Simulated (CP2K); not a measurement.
## Energy of P along an even scaling of the cell

System: P (4 atoms in the cell).
Method: Kohn-Sham DFT of a periodic cell, PBEsol, GTH-PBE with UZH-TZVP basis, no spin polarisation (CP2K 2026.2).

The 6 runs differ only in the geometry, by an even scaling of the cell at fixed fractional positions. The structure derives from a Materials Project entry.

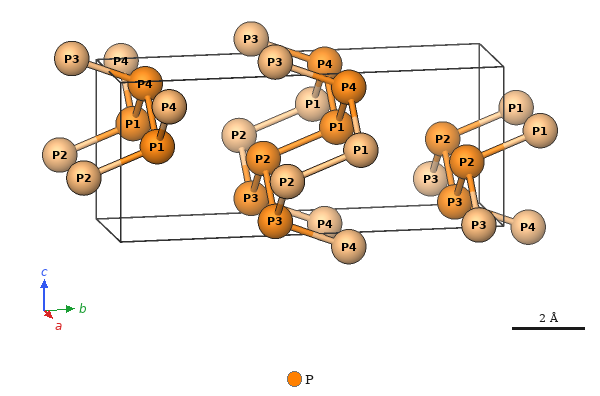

Figure 1. The structure of run 4 (ball-and-stick view of the cell 2 times as large as that of the calculation, set on its symmetry axes, seen slightly off an axis; neighbours outside the cell are drawn fainter; atoms are numbered from 1 in the order of the input). An atom can appear more than once, as a periodic image.

## Input of run 4
```
&GLOBAL
  PROJECT p_eos
  RUN_TYPE ENERGY_FORCE
  PRINT_LEVEL LOW
&END GLOBAL
&FORCE_EVAL
  METHOD QS
  STRESS_TENSOR ANALYTICAL
  &DFT
    BASIS_SET_FILE_NAME BASIS_MOLOPT_UZH
    POTENTIAL_FILE_NAME POTENTIAL_UZH
    WFN_RESTART_FILE_NAME previous-RESTART.kp
    &MGRID
      CUTOFF 450
      REL_CUTOFF 60
      NGRIDS 5
    &END MGRID
    &QS
      METHOD GPW
      EPS_DEFAULT 1.0E-10
    &END QS
    &KPOINTS
      SCHEME MONKHORST-PACK 8 6 8
      GAMMA_CENTERED T
      SYMMETRY T
      SYMMETRY_BACKEND SPGLIB
    &END KPOINTS
    &SCF
      SCF_GUESS RESTART
      EPS_SCF 1.0E-6
      MAX_SCF 100
      ADDED_MOS 14
      CHOLESKY OFF
      EPS_EIGVAL 1.0E-7
      &DIAGONALIZATION ON
        ALGORITHM STANDARD
      &END DIAGONALIZATION
      &MIXING ON
        METHOD BROYDEN_MIXING
        ALPHA 0.4
        BETA 1.5
        NBUFFER 8
      &END MIXING
      &SMEAR ON
        METHOD FERMI_DIRAC
        ELECTRONIC_TEMPERATURE [K] 580.226
      &END SMEAR
    &END SCF
    &XC
      &XC_FUNCTIONAL
        &GGA_X_PBE_SOL
        &END GGA_X_PBE_SOL
        &GGA_C_PBE_SOL
        &END GGA_C_PBE_SOL
      &END XC_FUNCTIONAL
    &END XC
    &PRINT
      &KPOINTS ON
      &END KPOINTS
      &MULLIKEN ON
      &END MULLIKEN
      &MO ON
        ENERGIES T
        OCCUPATION_NUMBERS T
        &EACH
          QS_SCF 0
        &END EACH
        ADD_LAST NUMERIC
      &END MO
    &END PRINT
  &END DFT
  &SUBSYS
    &CELL
      ABC 3.3173112965 4.5737267689 5.7458404072
      ALPHA_BETA_GAMMA 90.0000000000 73.2216117943 90.0000000000
      PERIODIC XYZ
    &END CELL
    &COORD
      P   1.6586556482 2.6930797050 4.4465694972
      P   3.3173112965 1.8806470639 1.0546615855
      P   1.6586556482 0.4062163205 1.0546615855
      P   3.3173112965 4.1675104484 4.4465694972
    &END COORD
    &KIND P
      BASIS_SET TZVP-MOLOPT-PBE-GTH-q5
      POTENTIAL GTH-PBE-q5
    &END KIND
    &PRINT
      &ATOMIC_COORDINATES ON
      &END ATOMIC_COORDINATES
      &CELL ON
      &END CELL
    &END PRINT
  &END SUBSYS
  &PRINT
    &FORCES ON
    &END FORCES
    &STRESS_TENSOR ON
    &END STRESS_TENSOR
  &END PRINT
&END FORCE_EVAL
```

Command:
```bash
OMP_NUM_THREADS=1 mpirun -n 3 cp2k.psmp -i p_eos.inp -o p_eos.out
```

Lattice vectors (Å) and fractional positions of run 4:
```
   3.317311    0.000000    0.000000
   0.000000    4.573727    0.000000
   1.658656    0.000000    5.501231
P   0.095857  0.588815  0.808286
P   0.904143  0.411185  0.191714
P   0.404143  0.088815  0.191714
P   0.595857  0.911185  0.808286
```

Run 2 has the same physical settings and fractional positions; its lattice vectors (Å) are:
```
   3.250947    0.000000    0.000000
   0.000000    4.482228    0.000000
   1.625474    0.000000    5.391177
```

## Results, with one run withheld

| run | volume per atom (Å³) | free energy per atom, from the lowest run given (meV) | pressure (GPa) | gap on the mesh (eV) |
| --- | --- | --- | --- | --- |
| 1 | 19.230 | 25.16 | 6.06 | 1.24 |
| 2 | 19.639 | ? | ? | ? |
| 3 | 20.049 | 4.02 | 2.34 | 1.32 |
| 4 | 20.867 | 0.00 | −0.66 | 1.37 |
| 5 | 21.276 | 3.36 | −1.95 | 1.39 |
| 6 | 21.685 | 9.83 | −3.10 | 1.40 |

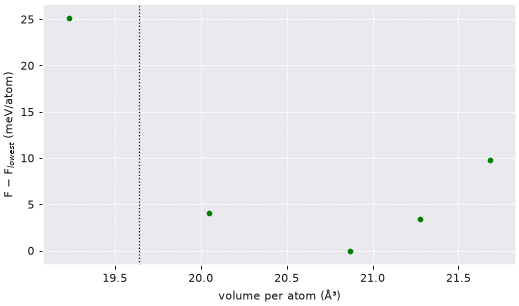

Figure 2. Free energy per atom of the runs given; the dotted line marks run 2.

Fit the runs given and predict run 2.

A cubic polynomial in V^(−2/3) (the Birch–Murnaghan form), fitted to the 5 runs given, misses them by under 0.01 meV per atom. With x = V^(−2/3) − 0.13312 Å⁻², it reads F = −0.33465 + 417.88 x + 5.9187e+05 x² + 6.3581e+05 x³ (meV per atom). At run 2 it gives 12.23 meV per atom, and the run itself gives 12.22. The slope of the fit gives a pressure −dF/dV of 4.11 GPa there, and the run prints 4.10 GPa. The fit has its minimum at 20.671 Å³ per atom, where V d²F/dV² gives 71.8 GPa. Cell shape and fractional positions are held, so this is the stiffness under even scaling; the relaxed bulk modulus wasn't computed. The gap on the mesh goes, without turning, from 1.24 eV in run 1 to 1.40 eV in run 6; run 2 has 1.28 eV. These are gaps of this functional on this mesh, which can miss the band edges; they aren't the measured gap.

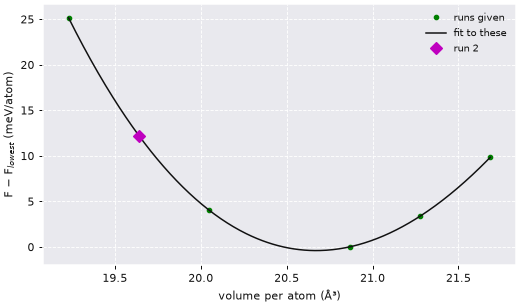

Figure 3. The fit and the withheld run.

## Some lines of the output (run 2)
```
[...]
  Step     Update method      Time    Convergence         Total energy    Change
  Fermi energy:                                                 0.22996129822916
  Total energy:                                               -26.28774174999369
  Total energy (extrapolated to T->0):                        -26.28772273859911
 MO| E(Fermi):            0.229961 a.u.          6.257565 eV
 MO| Band gap:            0.116050 a.u.          3.157872 eV
 MO| Band gap:            0.125370 a.u.          3.411504 eV
 MO| Band gap:            0.098456 a.u.          2.679115 eV
 MO| Band gap:            0.092385 a.u.          2.513924 eV
 MO| Band gap:            0.078794 a.u.          2.144106 eV
 MO| Band gap:            0.082751 a.u.          2.251766 eV
 MO| Band gap:            0.095417 a.u.          2.596423 eV
 MO| Band gap:            0.178605 a.u.          4.860099 eV
 MO| Band gap:            0.204057 a.u.          5.552661 eV
```

Time and hardware: 6 timed runs behind this (PBEsol single point; inputs of 4 atoms) took 18 to 24 s of wall time each (median 20 s), on 3 MPI ranks of Intel Xeon Platinum 8375C (Ice Lake). The hosts were shared, so the times are rough.
